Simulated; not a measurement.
# A Hubbard U under G0W0: CdTe (F-43m)

Aim: G0W0 for CdTe (F-43m) as the U on Cd d of the start is raised.

Program: an electronic-structure code. Level of theory: G0W0 on a series of starts, plane waves, PAW. Results are calculated unless marked as measured.

**The experiments to reproduce.**

- Gap 1.32 ± 0.02 eV: direct optical gap from Tauc analysis, 2.5 h deposition; UV-vis diffuse reflectance; film (electrodeposited 2.5 h on FTO, nearly stoichiometric) (“Electrodeposition of CdTe Thin Films for Solar Energy Water Splitting”, 2020, pmc:7177234).

- Gap 1.592 eV: near-band-edge L1 bound-exciton energy extrapolated to 0 K (Varshni), slightly below the true gap; temperature-dependent photoluminescence; 0 K; bulk crystal (vertical Bridgman single crystal) (“Photoluminescence characteristics of Cd1-xMnxTe single crystals grown by the vertical Bridgman method”, 2012, pmc:3275455).

- Gap 1.48 ± 0.02 eV: direct optical gap from Tauc analysis, 1.5 h deposition; UV-vis diffuse reflectance; film (electrodeposited 1.5 h on FTO, Te-rich) (“Electrodeposition of CdTe Thin Films for Solar Energy Water Splitting”, 2020, pmc:7177234).

This is a report of a sequence of runs, with most program output left out.

## Step 1: The starting structure

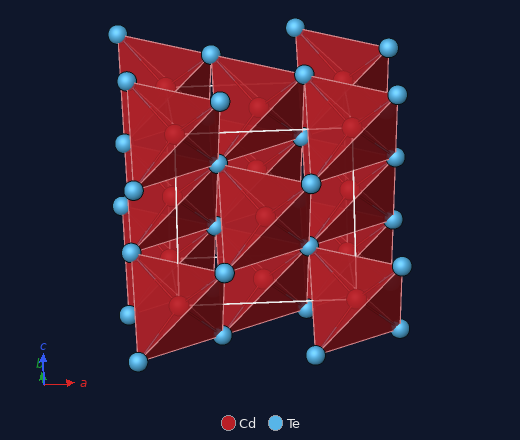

Start, viewed slightly off an axis; cadmium red, tellurium blue. This picture shows the conventional cell, with its axes. Some periodic images of atoms are drawn too.

Coordinates:

```cif
data_structure
_symmetry_space_group_name_H-M 'F-43m'
_symmetry_Int_Tables_number 216
_cell_length_a 6.4800
_cell_length_b 6.4800
_cell_length_c 6.4800
_cell_angle_alpha 90.000
_cell_angle_beta 90.000
_cell_angle_gamma 90.000
_cell_volume 272.10
loop_
_atom_site_label
_atom_site_type_symbol
_atom_site_symmetry_multiplicity
_atom_site_Wyckoff_symbol
_atom_site_fract_x
_atom_site_fract_y
_atom_site_fract_z
_atom_site_occupancy
Cd1 Cd 4 a 0.00000 0.00000 0.00000 1
Te1 Te 4 d 0.25000 0.25000 0.75000 1
```

The cell and positions come from the Crystallography Open Database and are kept as given unless a step says otherwise. Spin-orbit coupling is left out unless a step names it.

## Step 2: Start PBE

Now the one-shot GW correction: screening in the RPA, then the self-energy of the levels asked for. This step takes PAW set soft_1 files.

This step: G0W0 on PBE, plane waves, PAW; PAW set soft_1.

input.yaml

```yaml
crystal:
  lattice:
    - [0.0, 3.24, 3.24]
    - [3.24, 0.0, 3.24]
    - [3.24, 3.24, 0.0]
  atoms:
    - { symbol: Cd, position: [0.0, 0.0, 0.0] }
    - { symbol: Te, position: [0.25, 0.25, 0.25] }
kpoints:
  mp_grid: { grid: [6, 6, 6] }
hamiltonian:
  xc: pbe
  pseudopotentials: { kind: paw, paw: { folder: soft_1 } }
scf:
  occupations: { method: fixed }
gw:
  n_empty_bands: 283
  ecut_chi: 150.0
  qp_bands: [v2, c2]
  qp_kpoints: band_edges
  screening: { model: contour_deformation }
```

Started as:

```console
$ dft run input.yaml --threads 3 --pin off --max-ram 92160MiB --backend cuda --events-out ev --progress --plain --runs-dir out --devices 1 --max-vram 13GiB
```

Elapsed: 25 s, on 1 × NVIDIA H100 80GB HBM3 (shared by 6 runs) with 3 threads of AMD EPYC 7R13 (Zen 3), shared host; peak memory 1.5 GiB.

Numbers from this step:

| Item | Value |
| --- | --- |
| bands summed | 301 |
| RPA ε∞ on this mesh (eigenvalues) | 12.91, 12.91, 12.91 |
| plane waves in the screening matrix | 283 |
| q-points in the mesh | 216 |
| G0W0 gap on the mesh | 1.414 eV |
| k of the valence top | 0, 0, 0 |
| k of the conduction bottom | 0, 0, 0 |
| starting gap on the mesh | 0.7707 eV |
| Z at the valence top | 0.7470 |
| Z at the conduction bottom | 0.7722 |
| least direct G0W0 gap on the computed points | 1.414 eV |

The gap on the mesh goes from 0.77 eV to 1.41 eV, a correction of +0.64 eV. The program marks an edge row as in doubt. Between the two edge states, bare exchange in place of the xc potential would open the gap by 5.52 eV, and correlation takes back 4.88 eV.

## Step 3: Start PBE+U(Cd-d,2)

A Hubbard term shifts the chosen shell in the start, and with it the screening and the orbitals.

This step: G0W0 on PBE+U, plane waves, PAW; PAW set soft_1.

Edit input.yaml of step 2 so:

```diff
@@ -12,2 +12,5 @@
   xc: pbe
+  hubbard:
+    projectors: ortho-atomic
+    sites: [{ species: Cd, l: d, u_eff: 2.0 }]
   pseudopotentials: { kind: paw, paw: { folder: soft_1 } }
```

It took 27 s on 1 × NVIDIA H100 80GB HBM3 (shared by 6 runs) with 3 threads; peak memory 1.5 GiB.

Numbers from this step:

```yaml
bands_summed: 301
rpa_eps_infinity_on_this_mesh_eigenvalues: 12.13, 12.13, 12.13
plane_waves_in_the_screening_matrix: 283
q_points_in_the_mesh: 216
g0w0_gap_on_the_mesh: 1.455 eV
k_of_the_valence_top: 0, 0, 0
k_of_the_conduction_bottom: 0, 0, 0
starting_gap_on_the_mesh: 0.8131 eV
z_at_the_valence_top: 0.7495
z_at_the_conduction_bottom: 0.7753
least_direct_g0w0_gap_on_the_computed_points: 1.455 eV
```

Against the run with 6×6×6 mesh, 283 empty bands, screening to 150 eV, PAW set soft_1 files on PBE, the gap moves by +0.04 eV, while the start moved by +0.04 eV.

## Step 4: Start PBE+U(Cd-d,5)

Edit input.yaml of step 3 so:

```diff
@@ -14,3 +14,3 @@
     projectors: ortho-atomic
-    sites: [{ species: Cd, l: d, u_eff: 2.0 }]
+    sites: [{ species: Cd, l: d, u_eff: 5.0 }]
   pseudopotentials: { kind: paw, paw: { folder: soft_1 } }
```

Wall time 48 s (1 × NVIDIA H100 80GB HBM3 (shared by 6 runs) with 3 threads); peak memory 1.5 GiB.

This step gave:

```yaml
bands_summed: 301
rpa_eps_infinity_on_this_mesh_eigenvalues: 11.35, 11.35, 11.35
plane_waves_in_the_screening_matrix: 283
g0w0_gap_on_the_mesh: 1.511 eV
k_of_the_valence_top: 0, 0, 0
k_of_the_conduction_bottom: 0, 0, 0
starting_gap_on_the_mesh: 0.8634 eV
least_direct_g0w0_gap_on_the_computed_points: 1.511 eV
```

Against the run with 6×6×6 mesh, 283 empty bands, screening to 150 eV, PAW set soft_1 files on PBE+U(Cd-d,2), the gap moves by +0.06 eV, while the start moved by +0.05 eV.

## Step 5: Start PBE+U(Cd-d,8)

Edit input.yaml of step 4 so:

```diff
@@ -14,3 +14,3 @@
     projectors: ortho-atomic
-    sites: [{ species: Cd, l: d, u_eff: 5.0 }]
+    sites: [{ species: Cd, l: d, u_eff: 8.0 }]
   pseudopotentials: { kind: paw, paw: { folder: soft_1 } }
```

The job ended after 37 s (1 × NVIDIA H100 80GB HBM3 (shared by 6 runs) with 3 threads; peak memory 1.5 GiB; 59 s of CPU time).

This step gave:

```
bands summed                                 : 301
RPA ε∞ on this mesh (eigenvalues)            : 10.83, 10.83, 10.83
plane waves in the screening matrix          : 283
G0W0 gap on the mesh                         : 1.560 eV
k of the valence top                         : 0, 0, 0
k of the conduction bottom                   : 0, 0, 0
starting gap on the mesh                     : 0.9024 eV
least direct G0W0 gap on the computed points : 1.560 eV
```

Against the run with 6×6×6 mesh, 283 empty bands, screening to 150 eV, PAW set soft_1 files on PBE+U(Cd-d,5), the gap moves by +0.05 eV, while the start moved by +0.04 eV.

## Step 6: The series

All with 6×6×6 mesh, 283 empty bands, screening to 150 eV, PAW set soft_1 files. Times are wall times on 1 × NVIDIA H100 80GB HBM3 (shared by 6 runs) with 3 threads of AMD EPYC 7R13 (Zen 3), shared host, good to a factor of about two.

```tsv
U on Cd d (eV)	starting gap (eV)	G0W0 gap (eV)	shift (eV)	mean RPA ε∞	time
0	0.77	1.41	+0.64	12.91	25 s
2	0.81	1.46	+0.64	12.13	27 s
5	0.86	1.51	+0.65	11.35	48 s
8	0.90	1.56	+0.66	10.83	37 s
```

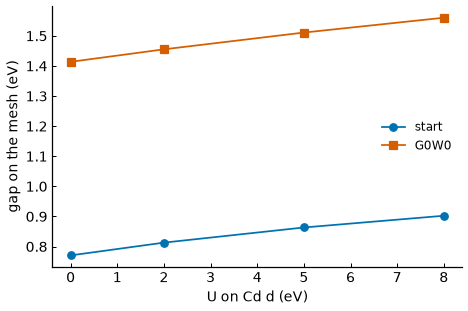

Starting and G0W0 gaps against the U on Cd d.

## Step 7: Results

```json
{
  "PBE": "start 0.77 eV, G0W0 1.41 eV",
  "PBE+U(Cd-d,2)": "start 0.81 eV, G0W0 1.46 eV",
  "PBE+U(Cd-d,5)": "start 0.86 eV, G0W0 1.51 eV",
  "PBE+U(Cd-d,8)": "start 0.90 eV, G0W0 1.56 eV",
  "known limits": "not at the basis limit; no spin-orbit coupling"
}
```

What this shows: From 0 to 8 eV the starting gap changes by +0.13 eV and the G0W0 gap by +0.15 eV, while the mean ε∞ goes from 12.91 to 10.83. The correction stays positive over the whole series, so no start here reproduces itself. Against experiment, by G0W0@PBE: the direct gap of 1.41 eV lies +0.09 eV from the measured 1.32 ± 0.02 eV (direct, 2020); the direct gap of 1.41 eV lies −0.18 eV from the measured 1.592 eV (exciton, 0 K, 2012); the direct gap of 1.41 eV lies −0.07 eV from the measured 1.48 ± 0.02 eV (direct, 2020). An exciton line or allowed optical edge lies below the quasiparticle gap by the binding energy; a forbidden edge can push the onset above it. The fundamental gap at the top of the series is 1.56 eV. These are gaps on a coarse mesh. The calculation has static nuclei and no excitons; a measured gap holds zero-point and thermal motion, which mostly lowers it. With atoms this heavy the missing spin-orbit coupling can matter too. Bands and cutoff are finite, so the gap is not at the basis limit. The miss can reach some tenths of an eV and take either sign; the mesh is an error of its own. The program marks a band-edge row as in doubt, so the gap is less sure than its digits.

[Paths, hosts, dates, memory and timing lines, banners, echoed tables and standing remarks are left out of the program output.]

[Logs are printed without paths, hosts, clocks, repeated set-up lines and the standing remarks that a program may print on its own settings, such as how far it seeks lower states.]

[Runs of the session that timed out or met a known fault of the program may be left out.]

[Cells called generated may have been cut or substituted from an entry of the Crystallography Open Database or the Materials Project.]

[Hosts, paths, dates, database ids (printed as entryN), source tags and the programs' standing remarks are cut or masked in the printed files.]
